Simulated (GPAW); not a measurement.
# GaP: how losses change with momentum transfer

GaP, cubic, space group F4̄3m (No. 216), a = 5.451 Å. GPAW computed the loss function with LDA in the random-phase approximation, with local fields, on 11 × 11 × 11 k-points and with Lorentzian lines of 0.30 eV full width. Each curve belongs to one momentum that the fast electron hands over, and is widened by a Gaussian of 0.8 eV, much as a spectrometer would do.

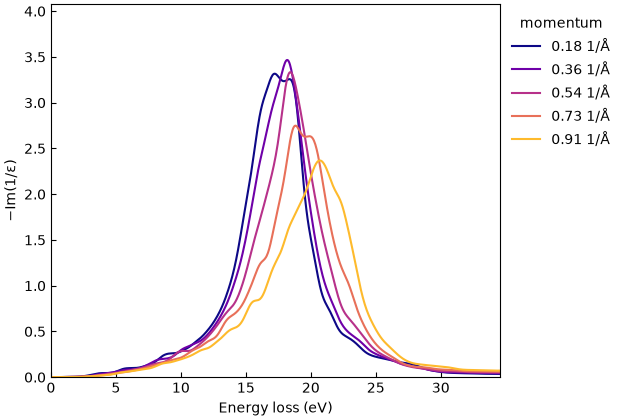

| momentum (1/Å) | highest point (eV) | its height |
| --- | --- | --- |
| 0.18 | 17.2 | 3.32 |
| 0.36 | 18.2 | 3.47 |
| 0.54 | 18.4 | 3.33 |
| 0.73 | 18.8 | 2.75 |
| 0.91 | 20.7 | 2.37 |

The highest point moves up with momentum, from 17.2 to 20.7 eV. Such a step can come from weight that passes from one maximum to another, rather than from one excitation that shifts. The momentum points along a body diagonal of the cube.

Small ripples in the curves can come from the mesh.

Measured cost of this study's runs, whether or not they are used above (GPAW, LDA, GaP, 2 atoms, cutoff 500 eV), all on 1 thread of Arm Neoverse N1, shared host:

| run | k-mesh | local-field cutoff | wall time |
| --- | --- | --- | --- |
| SCF | 7×7×7 | – | 4.7 s |
| states at fixed density | 11×11×11 | – | 73 s |
| loss spectrum | 11×11×11 | 50 eV | 56 s |

Each time is that of one step. Some steps read the files of earlier runs, which need not all be listed here.
